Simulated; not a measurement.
# AlGeH (singlet): PBE, BLYP, r2SCAN, B97M-V, PBE0, B3LYP, wB97M-V, B2PLYP over vertical spin and charge gaps, def2-QZVPP

How well do these functionals follow the top wave-function level for AlGeH (singlet) over vertical spin and charge gaps?

Method: def2-QZVPP, all electrons in the functionals, frozen cores in the correlation of double hybrids and RPA; program: unnamed code, Gaussian basis.

The runs, in order: PBE, BLYP, r2SCAN, B97M-V, PBE0, B3LYP, wB97M-V, B2PLYP, at charge 0, singlet; charge 0, triplet; charge 1, doublet (not every functional at every point).

6 further runs of the same task are left out: 1 that didn't finish, 5 set aside as unsound or not needed.

## Step 1: The system

The geometry is a PBE0/def2-TZVP stationary point (not a proven minimum). No spin-orbit coupling is included. The filled d shell of Ge may be among the frozen orbitals whatever the setting's name suggests; the logs give the count.

3 atoms, charge 0, spin multiplicity 1.

Atoms are counted from 1 here; the program's logs count them from 0.

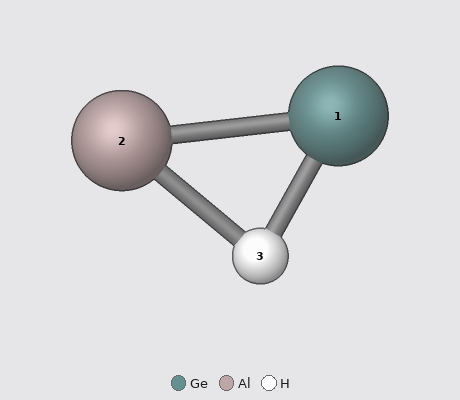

The geometry (germanium teal, aluminium light grey, hydrogen white); atoms are numbered from 1 in the order of the file.

No dispersion term is added; B97M-V, wB97M-V hold VV10 nonlocal correlation. B3LYP takes the VWN-RPA correlation.

The geometry shown and the zero of energy belong to the point charge 0, singlet. The yardstick, RCCSD(T), and other wave-function levels (R restricted, U unrestricted, valence and pair active spaces) come from earlier runs.

## Step 2: PBE, charge 0, singlet

Contents of in.yaml:

```yaml
crystal:
  periodic: [false, false, false]
  atoms:
    - {symbol: Ge, position_ang: [0.000000, -0.008053, 0.625302]}
    - {symbol: Al, position_ang: [0.000000, -0.029008, -1.669654]}
    - {symbol: H, position_ang: [0.000000, 1.356843, -0.369174]}
basis:
  gaussian: {orbitals: "def2-QZVPP.json"}
magnetization: {spin_polarized: true, initial_magnetization: 0}
hamiltonian: {xc: {name: PBE}}
output: {orbitals: {seedname: orbitals}}
```

Started as:

```sh
> dft run in.yaml --threads 1 --pin off --events-out ev --progress --plain --max-ram 2393MiB
```

Standard output:

```text
Functional definition: PBE
  name "PBE"
  cite "Perdew, Burke & Ernzerhof, Phys. Rev. Lett. 77, 3865 (1996) doi:10.1103/PhysRevLett.77.3865"
  parent pbe
  parameter kappa = 0.804
  parameter beta = 0.06672455060314922
  exchange = pbe_x(kappa = kappa, mu = beta*pi^2/3)
  correlation = pbe_c(beta = beta)
913 factors; their error is unknown
mean field evaluation 1: about -63114.7895 eV, gradient 2.3e1 eV
mean field evaluation 2: about -63092.3086 eV, gradient 5.0e1 eV
mean field evaluation 4: about -63117.0864 eV, gradient 9.3e0 eV
mean field evaluation 8: about -63117.2667 eV, gradient 8.1e0 eV
mean field evaluation 16: about -63118.5388 eV, gradient 9.3e-6 eV
mean field evaluation 32: about -63118.9180 eV, gradient 1.6e-1 eV
mean field evaluation 64: about -63118.9294 eV, gradient 4.0e-1 eV
mean field evaluation 96: about -63118.9193 eV, gradient 3.1e-5 eV
mean field evaluation 128: about -63117.4751 eV, gradient 5.3e0 eV
mean field -63118.91925510 eV, -2319.5774990850 hartree, gradient 3.1e-6 eV, S^2 1.012488; 10 other end points of the search recorded, 0 dependent functions left out
reference -63118.91929084 eV, -2319.5775003983 hartree; 23, 23 occupied and 166, 166 virtual orbitals, 913 factors
Total energy: -63118.91929084 eV, -2319.5775003983 hartree
```

Wall time 68 s (1 thread of Arm Neoverse V1, shared host); peak memory 0.49 GiB.

From the report: ⟨S²⟩ of the determinant 1.012 (pure singlet: 0.00). The determinant is far from a pure spin state, so its energy mixes those of several spin states (harmless only where they are near-degenerate, as at dissociation).

## Step 3: PBE, charge 0, triplet

Changes to in.yaml since step 2:

```diff
@@ -8,3 +8,3 @@
   gaussian: {orbitals: "def2-QZVPP.json"}
-magnetization: {spin_polarized: true, initial_magnetization: 0}
+magnetization: {spin_polarized: true, initial_magnetization: 2}
 hamiltonian: {xc: {name: PBE}}
```

The command is unchanged.

Standard output:

```text
Functional definition: PBE
  name "PBE"
  cite "Perdew, Burke & Ernzerhof, Phys. Rev. Lett. 77, 3865 (1996) doi:10.1103/PhysRevLett.77.3865"
  parent pbe
  parameter kappa = 0.804
  parameter beta = 0.06672455060314922
  exchange = pbe_x(kappa = kappa, mu = beta*pi^2/3)
  correlation = pbe_c(beta = beta)
913 factors; their error is unknown
mean field evaluation 1: about -63117.1659 eV, gradient 1.9e1 eV
mean field evaluation 2: about -63114.9765 eV, gradient 2.4e1 eV
mean field evaluation 4: about -63119.0330 eV, gradient 2.6e0 eV
mean field evaluation 8: about -63119.0685 eV, gradient 1.3e-1 eV
mean field evaluation 16: about -63119.0685 eV, gradient 5.7e-5 eV
mean field -63119.06850919 eV, -2319.5829840715 hartree, gradient 5.7e-5 eV, S^2 2.007136; 0 other end points of the search recorded, 0 dependent functions left out
reference -63119.06854665 eV, -2319.5829854481 hartree; 24, 22 occupied and 165, 167 virtual orbitals, 913 factors
Total energy: -63119.06854665 eV, -2319.5829854481 hartree
```

Wall time 6.5 s (1 thread of Arm Neoverse V1, shared host).

From the report: ⟨S²⟩ of the determinant 2.007 (pure triplet: 2.00).

From charge 0, singlet: -0.149 eV.

## Step 4: BLYP, charge 0, singlet

Changes to in.yaml since step 3:

```diff
@@ -8,4 +8,3 @@
   gaussian: {orbitals: "def2-QZVPP.json"}
-magnetization: {spin_polarized: true, initial_magnetization: 2}
-hamiltonian: {xc: {name: PBE}}
-output: {orbitals: {seedname: orbitals}}
+magnetization: {spin_polarized: true, initial_magnetization: 0}
+hamiltonian: {xc: {name: BLYP}}
```

Launched as before.

Standard output, cut to the lines that bear on the results:

```text
Functional definition: BLYP
  name "BLYP"
  cite "Becke, Phys. Rev. A 38, 3098 (1988) doi:10.1103/PhysRevA.38.3098"
  cite "Lee, Yang & Parr, Phys. Rev. B 37, 785 (1988) doi:10.1103/PhysRevB.37.785"
[...]
913 factors; their error is unknown
[...]
mean field -63133.00296306 eV, -2320.0950658061 hartree, gradient 9.5e-6 eV, S^2 0.940241; 12 other end points of the search recorded, 0 dependent functions left out
reference -63133.00321514 eV, -2320.0950750700 hartree; 23, 23 occupied and 166, 166 virtual orbitals, 913 factors
Total energy: -63133.00321514 eV, -2320.0950750700 hartree
```

Wall time 73 s (1 thread of Arm Neoverse V1, shared host); peak memory 0.5 GiB.

From the report: ⟨S²⟩ of the determinant 0.940 (pure singlet: 0.00). The determinant is far from a pure spin state, so its energy mixes those of several spin states (harmless only where they are near-degenerate, as at dissociation).

## Step 5: BLYP, charge 0, triplet

Changes to in.yaml since step 4:

```diff
@@ -8,3 +8,3 @@
   gaussian: {orbitals: "def2-QZVPP.json"}
-magnetization: {spin_polarized: true, initial_magnetization: 0}
+magnetization: {spin_polarized: true, initial_magnetization: 2}
 hamiltonian: {xc: {name: BLYP}}
```

The command is unchanged.

Standard output:

```text
Functional definition: BLYP
  name "BLYP"
  cite "Becke, Phys. Rev. A 38, 3098 (1988) doi:10.1103/PhysRevA.38.3098"
  cite "Lee, Yang & Parr, Phys. Rev. B 37, 785 (1988) doi:10.1103/PhysRevB.37.785"
  parameter beta = 0.0042
  parameter a = 0.04918
  parameter b = 0.132
  parameter c = 0.2533
  parameter d = 0.349
  exchange = b88_x(beta = beta)
  correlation = lyp_c(a = a, b = b, c = c, d = d)
913 factors; their error is unknown
mean field evaluation 1: about -63131.0835 eV, gradient 2.0e1 eV
mean field evaluation 2: about -63128.5234 eV, gradient 2.5e1 eV
mean field evaluation 4: about -63133.0710 eV, gradient 2.7e0 eV
mean field evaluation 8: about -63133.1107 eV, gradient 1.3e-1 eV
mean field evaluation 16: about -63133.1107 eV, gradient 3.1e-5 eV
mean field -63133.11073338 eV, -2320.0990262922 hartree, gradient 3.1e-5 eV, S^2 2.004576; 0 other end points of the search recorded, 0 dependent functions left out
reference -63133.11098717 eV, -2320.0990356189 hartree; 24, 22 occupied and 165, 167 virtual orbitals, 913 factors
Total energy: -63133.11098717 eV, -2320.0990356189 hartree
```

It took 6.5 s on 1 thread of Arm Neoverse V1, shared host.

From the report: ⟨S²⟩ of the determinant 2.005 (pure triplet: 2.00).

From charge 0, singlet: -0.108 eV.

## Step 6: r2SCAN, charge 0, singlet

Changes to in.yaml since step 5:

```diff
@@ -8,3 +8,3 @@
   gaussian: {orbitals: "def2-QZVPP.json"}
-magnetization: {spin_polarized: true, initial_magnetization: 2}
-hamiltonian: {xc: {name: BLYP}}
+magnetization: {spin_polarized: true, initial_magnetization: 0}
+hamiltonian: {xc: {name: r2SCAN}}
```

Launched as before.

Standard output, cut to the lines that bear on the results:

```text
Functional definition: r2SCAN
  name "r2SCAN"
  cite "Furness, Kaplan, Ning, Perdew & Sun, J. Phys. Chem. Lett. 11, 8208 (2020) doi:10.1021/acs.jpclett.0c02405"
  cite "Furness, Kaplan, Ning, Perdew & Sun, J. Phys. Chem. Lett. 11, 9248 (2020) doi:10.1021/acs.jpclett.0c03077"
  parent r2scan
[...]
913 factors; their error is unknown
[...]
mean field -63130.02701804 eV, -2319.9857018439 hartree, gradient 5.3e-6 eV, S^2 1.029865; 6 other end points of the search recorded, 0 dependent functions left out
reference -63130.02703670 eV, -2319.9857025293 hartree; 23, 23 occupied and 166, 166 virtual orbitals, 913 factors
Total energy: -63130.02703670 eV, -2319.9857025293 hartree
```

Run time: 1.9 min. Hardware: 1 thread of Arm Neoverse V1, shared host; peak memory 0.49 GiB.

From the report: ⟨S²⟩ of the determinant 1.030 (pure singlet: 0.00). The determinant is far from a pure spin state, so its energy mixes those of several spin states (harmless only where they are near-degenerate, as at dissociation).

## Step 7: r2SCAN, charge 0, triplet

Changes to in.yaml since step 6:

```diff
@@ -8,3 +8,3 @@
   gaussian: {orbitals: "def2-QZVPP.json"}
-magnetization: {spin_polarized: true, initial_magnetization: 0}
+magnetization: {spin_polarized: true, initial_magnetization: 2}
 hamiltonian: {xc: {name: r2SCAN}}
```

Launched as before.

Standard output:

```text
Functional definition: r2SCAN
  name "r2SCAN"
  cite "Furness, Kaplan, Ning, Perdew & Sun, J. Phys. Chem. Lett. 11, 8208 (2020) doi:10.1021/acs.jpclett.0c02405"
  cite "Furness, Kaplan, Ning, Perdew & Sun, J. Phys. Chem. Lett. 11, 9248 (2020) doi:10.1021/acs.jpclett.0c03077"
  parent r2scan
  parameter k0 = 0.174
  parameter k1 = 0.065
  parameter a1 = 4.9479
  exchange = r2scan_x(k0 = k0, k1 = k1, a1 = a1)
  correlation = r2scan_c
913 factors; their error is unknown
mean field evaluation 1: about -63128.5636 eV, gradient 1.6e1 eV
mean field evaluation 2: about -63127.2425 eV, gradient 2.0e1 eV
mean field evaluation 4: about -63130.1039 eV, gradient 1.9e0 eV
mean field evaluation 8: about -63130.1212 eV, gradient 1.4e-1 eV
mean field evaluation 16: about -63130.1213 eV, gradient 5.7e-4 eV
mean field -63130.12133460 eV, -2319.9891679134 hartree, gradient 3.2e-5 eV, S^2 2.018225; 0 other end points of the search recorded, 0 dependent functions left out
reference -63130.12135302 eV, -2319.9891685903 hartree; 24, 22 occupied and 165, 167 virtual orbitals, 913 factors
Total energy: -63130.12135302 eV, -2319.9891685903 hartree
```

Wall time 19 s (1 thread of Arm Neoverse V1, shared host); peak memory 0.27 GiB.

From the report: ⟨S²⟩ of the determinant 2.018 (pure triplet: 2.00).

From charge 0, singlet: -0.094 eV.

## Step 8: B97M-V, charge 0, singlet

Changes to in.yaml since step 7:

```diff
@@ -8,3 +8,3 @@
   gaussian: {orbitals: "def2-QZVPP.json"}
-magnetization: {spin_polarized: true, initial_magnetization: 2}
-hamiltonian: {xc: {name: r2SCAN}}
+magnetization: {spin_polarized: true, initial_magnetization: 0}
+hamiltonian: {xc: {name: B97M-V}}
```

The command is unchanged.

Standard output, cut to the lines that bear on the results:

```text
Functional definition: B97M-V
  name "B97M-V"
  cite "Mardirossian & Head-Gordon, J. Chem. Phys. 142, 074111 (2015) doi:10.1063/1.4907719"
  cite "Becke, J. Chem. Phys. 107, 8554 (1997) doi:10.1063/1.475007"
  cite "Vydrov & Van Voorhis, J. Chem. Phys. 133, 244103 (2010) doi:10.1063/1.3521275"
  # Of w^i u^j: cxij and so on, Table III.
[...]
  gx(w, u) = cx00 + cx01*u + cx02*u^2 + (cx10 + cx11*u)*w
  gss(w, u) = css00 + css02*u^2 + css10*w + (css32*w^3 + css42*w^4)*u^2
  gos(w, u) = cos00 + cos01*u + cos03*u^3 + cos10*w + cos32*w^3*u^2
[...]
      + integral(e_c_pw_mod_opposite_spin*gos(b97_w_opposite, b97_u_opposite)) + vv10(b, c)
913 factors; their error is unknown
[...]
mean field -63118.60828473 eV, -2319.5660711346 hartree, gradient 6.5e-6 eV, S^2 1.015191; 10 other end points of the search recorded, 0 dependent functions left out
reference -63118.60833726 eV, -2319.5660730649 hartree; 23, 23 occupied and 166, 166 virtual orbitals, 913 factors
Total energy: -63118.60833726 eV, -2319.5660730649 hartree
```

Wall time 4.1 min (1 thread of Arm Neoverse V1, shared host); peak memory 0.6 GiB.

From the report: ⟨S²⟩ of the determinant 1.015 (pure singlet: 0.00). The determinant is far from a pure spin state, so its energy mixes those of several spin states (harmless only where they are near-degenerate, as at dissociation).

## Step 9: B97M-V, charge 0, triplet

Changes to in.yaml since step 8:

```diff
@@ -8,3 +8,3 @@
   gaussian: {orbitals: "def2-QZVPP.json"}
-magnetization: {spin_polarized: true, initial_magnetization: 0}
+magnetization: {spin_polarized: true, initial_magnetization: 2}
 hamiltonian: {xc: {name: B97M-V}}
```

Launched as before.

Standard output, cut to the lines that bear on the results:

```text
Functional definition: B97M-V
  name "B97M-V"
  cite "Mardirossian & Head-Gordon, J. Chem. Phys. 142, 074111 (2015) doi:10.1063/1.4907719"
  cite "Becke, J. Chem. Phys. 107, 8554 (1997) doi:10.1063/1.475007"
  cite "Vydrov & Van Voorhis, J. Chem. Phys. 133, 244103 (2010) doi:10.1063/1.3521275"
  # Of w^i u^j: cxij and so on, Table III.
[...]
  gx(w, u) = cx00 + cx01*u + cx02*u^2 + (cx10 + cx11*u)*w
  gss(w, u) = css00 + css02*u^2 + css10*w + (css32*w^3 + css42*w^4)*u^2
  gos(w, u) = cos00 + cos01*u + cos03*u^3 + cos10*w + cos32*w^3*u^2
[...]
      + integral(e_c_pw_mod_opposite_spin*gos(b97_w_opposite, b97_u_opposite)) + vv10(b, c)
913 factors; their error is unknown
[...]
mean field -63118.76233876 eV, -2319.5717325157 hartree, gradient 3.5e-5 eV, S^2 2.010848; 0 other end points of the search recorded, 0 dependent functions left out
reference -63118.76239340 eV, -2319.5717345238 hartree; 24, 22 occupied and 165, 167 virtual orbitals, 913 factors
Total energy: -63118.76239340 eV, -2319.5717345238 hartree
```

Run time: 26 s. Hardware: 1 thread of Arm Neoverse V1, shared host; peak memory 0.34 GiB.

From the report: ⟨S²⟩ of the determinant 2.011 (pure triplet: 2.00).

From charge 0, singlet: -0.154 eV.

## Step 10: PBE0, charge 0, singlet

Changes to in.yaml since step 9:

```diff
@@ -8,3 +8,4 @@
   gaussian: {orbitals: "def2-QZVPP.json"}
-magnetization: {spin_polarized: true, initial_magnetization: 2}
-hamiltonian: {xc: {name: B97M-V}}
+magnetization: {spin_polarized: true, initial_magnetization: 0}
+hamiltonian: {xc: {name: PBE0}}
+output: {orbitals: {seedname: orbitals}}
```

The command is unchanged.

Standard output, cut to the lines that bear on the results:

```text
Functional definition: PBE0
  name "PBE0"
  cite "Adamo & Barone, J. Chem. Phys. 110, 6158 (1999) doi:10.1063/1.478522"
  cite "Perdew, Burke & Ernzerhof, Phys. Rev. Lett. 77, 3865 (1996) doi:10.1103/PhysRevLett.77.3865"
  parent pbe
[...]
1015 factors; their error is unknown
[...]
mean field -63120.77132213 eV, -2319.6455612927 hartree, gradient 2.0e-6 eV, S^2 1.021595; 4 other end points of the search recorded, 0 dependent functions left out
reference -63120.77134908 eV, -2319.6455622832 hartree; 23, 23 occupied and 166, 166 virtual orbitals, 1015 factors
Total energy: -63120.77134908 eV, -2319.6455622832 hartree
```

Wall time 65 s (1 thread of Arm Neoverse V1, shared host); peak memory 0.69 GiB.

From the report: ⟨S²⟩ of the determinant 1.022 (pure singlet: 0.00). The determinant is far from a pure spin state, so its energy mixes those of several spin states (harmless only where they are near-degenerate, as at dissociation).

## Step 11: PBE0, charge 0, triplet

Changes to in.yaml since step 10:

```diff
@@ -8,3 +8,3 @@
   gaussian: {orbitals: "def2-QZVPP.json"}
-magnetization: {spin_polarized: true, initial_magnetization: 0}
+magnetization: {spin_polarized: true, initial_magnetization: 2}
 hamiltonian: {xc: {name: PBE0}}
```

Launched as before.

Standard output:

```text
Functional definition: PBE0
  name "PBE0"
  cite "Adamo & Barone, J. Chem. Phys. 110, 6158 (1999) doi:10.1063/1.478522"
  cite "Perdew, Burke & Ernzerhof, Phys. Rev. Lett. 77, 3865 (1996) doi:10.1103/PhysRevLett.77.3865"
  parent pbe
  parameter a = 0.25
  parameter kappa = 0.804
  parameter beta = 0.06672455060314922
  exchange = (1 - a)*pbe_x(kappa = kappa, mu = beta*pi^2/3) + a*exact_x
  correlation = pbe_c(beta = beta)
1015 factors; their error is unknown
mean field evaluation 1: about -63119.7026 eV, gradient 1.3e1 eV
mean field evaluation 2: about -63119.9222 eV, gradient 1.2e1 eV
mean field evaluation 4: about -63120.7587 eV, gradient 1.3e0 eV
mean field evaluation 8: about -63120.7674 eV, gradient 4.2e-2 eV
mean field evaluation 16: about -63120.9155 eV, gradient 1.5e-4 eV
mean field -63120.91551971 eV, -2319.6508604560 hartree, gradient 5.2e-5 eV, S^2 2.013656; 0 other end points of the search recorded, 0 dependent functions left out
reference -63120.91554781 eV, -2319.6508614888 hartree; 24, 22 occupied and 165, 167 virtual orbitals, 1015 factors
Total energy: -63120.91554781 eV, -2319.6508614888 hartree
```

It took 13 s on 1 thread of Arm Neoverse V1, shared host; peak memory 0.45 GiB.

From the report: ⟨S²⟩ of the determinant 2.014 (pure triplet: 2.00).

From charge 0, singlet: -0.144 eV.

## Step 12: B3LYP, charge 0, singlet

Changes to in.yaml since step 11:

```diff
@@ -8,4 +8,3 @@
   gaussian: {orbitals: "def2-QZVPP.json"}
-magnetization: {spin_polarized: true, initial_magnetization: 2}
-hamiltonian: {xc: {name: PBE0}}
-output: {orbitals: {seedname: orbitals}}
+magnetization: {spin_polarized: true, initial_magnetization: 0}
+hamiltonian: {xc: {name: B3LYP}}
```

The command is unchanged.

Standard output, cut to the lines that bear on the results:

```text
Functional definition: B3LYP
  name "B3LYP"
  cite "Stephens, Devlin, Chabalowski & Frisch, J. Phys. Chem. 98, 11623 (1994) doi:10.1021/j100096a001"
  cite "Becke, Phys. Rev. A 38, 3098 (1988) doi:10.1103/PhysRevA.38.3098"
  cite "Lee, Yang & Parr, Phys. Rev. B 37, 785 (1988) doi:10.1103/PhysRevB.37.785"
  cite "Vosko, Wilk & Nusair, Can. J. Phys. 58, 1200 (1980) doi:10.1139/p80-159"
[...]
996 factors; their error is unknown
[...]
mean field -63132.94398543 eV, -2320.0928984183 hartree, gradient 6.8e-6 eV, S^2 1.013289; 6 other end points of the search recorded, 0 dependent functions left out
reference -63132.94417526 eV, -2320.0929053941 hartree; 23, 23 occupied and 166, 166 virtual orbitals, 996 factors
Total energy: -63132.94417526 eV, -2320.0929053941 hartree
```

Wall time 72 s (1 thread of Arm Neoverse V1, shared host); peak memory 0.68 GiB.

From the report: ⟨S²⟩ of the determinant 1.013 (pure singlet: 0.00). The determinant is far from a pure spin state, so its energy mixes those of several spin states (harmless only where they are near-degenerate, as at dissociation).

## Step 13: B3LYP, charge 0, triplet

Changes to in.yaml since step 12:

```diff
@@ -8,3 +8,3 @@
   gaussian: {orbitals: "def2-QZVPP.json"}
-magnetization: {spin_polarized: true, initial_magnetization: 0}
+magnetization: {spin_polarized: true, initial_magnetization: 2}
 hamiltonian: {xc: {name: B3LYP}}
```

Same command.

Standard output, cut to the lines that bear on the results:

```text
Functional definition: B3LYP
  name "B3LYP"
  cite "Stephens, Devlin, Chabalowski & Frisch, J. Phys. Chem. 98, 11623 (1994) doi:10.1021/j100096a001"
  cite "Becke, Phys. Rev. A 38, 3098 (1988) doi:10.1103/PhysRevA.38.3098"
  cite "Lee, Yang & Parr, Phys. Rev. B 37, 785 (1988) doi:10.1103/PhysRevB.37.785"
  cite "Vosko, Wilk & Nusair, Can. J. Phys. 58, 1200 (1980) doi:10.1139/p80-159"
[...]
996 factors; their error is unknown
[...]
mean field -63133.06590794 eV, -2320.0973789878 hartree, gradient 7.0e-5 eV, S^2 2.008064; 0 other end points of the search recorded, 0 dependent functions left out
reference -63133.06609819 eV, -2320.0973859793 hartree; 24, 22 occupied and 165, 167 virtual orbitals, 996 factors
Total energy: -63133.06609819 eV, -2320.0973859793 hartree
```

It took 12 s on 1 thread of Arm Neoverse V1, shared host; peak memory 0.45 GiB.

From the report: ⟨S²⟩ of the determinant 2.008 (pure triplet: 2.00).

From charge 0, singlet: -0.122 eV.

## Step 14: wB97M-V, charge 0, singlet

Changes to in.yaml since step 13:

```diff
@@ -8,3 +8,4 @@
   gaussian: {orbitals: "def2-QZVPP.json"}
-magnetization: {spin_polarized: true, initial_magnetization: 2}
-hamiltonian: {xc: {name: B3LYP}}
+magnetization: {spin_polarized: true, initial_magnetization: 0}
+hamiltonian: {xc: {name: wB97M-V}}
+output: {orbitals: {seedname: orbitals}}
```

Launched as before.

Standard output, cut to the lines that bear on the results:

```text
Functional definition: wB97M-V
  name "wB97M-V"
  cite "Mardirossian & Head-Gordon, J. Chem. Phys. 144, 214110 (2016) doi:10.1063/1.4952647"
  cite "Becke, J. Chem. Phys. 107, 8554 (1997) doi:10.1063/1.475007"
  cite "Vydrov & Van Voorhis, J. Chem. Phys. 133, 244103 (2010) doi:10.1063/1.3521275"
  # Of w^i u^j: cxij and so on, Table III.
[...]
  gx(w, u) = 1 - cx + cx01*u + cx10*w
  gss(w, u) = css00 + css04*u^4 + css10*w + css20*w^2 + css43*w^4*u^3
  gos(w, u) = cos00 + cos10*w + (cos20 + cos21*u)*w^2 + (cos60 + cos61*u)*w^6
[...]
      + integral(e_c_pw_mod_opposite_spin*gos(b97_w_opposite, b97_u_opposite)) + vv10(b, c)
960 factors; their error is unknown
197 factors; integrals over basis functions are off by at most 2.7e-5 eV
[...]
mean field -63127.23789875 eV, -2319.8832036002 hartree, gradient 4.0e-6 eV, S^2 1.012179; 5 other end points of the search recorded, 0 dependent functions left out
reference -63127.23793818 eV, -2319.8832050494 hartree; 23, 23 occupied and 166, 166 virtual orbitals, 960 factors
Total energy: -63127.23793818 eV, -2319.8832050494 hartree
```

It took 3.1 min on 1 thread of Arm Neoverse V1, shared host; peak memory 0.83 GiB.

From the report: ⟨S²⟩ of the determinant 1.012 (pure singlet: 0.00). The determinant is far from a pure spin state, so its energy mixes those of several spin states (harmless only where they are near-degenerate, as at dissociation).

[end of part 1 of 2]
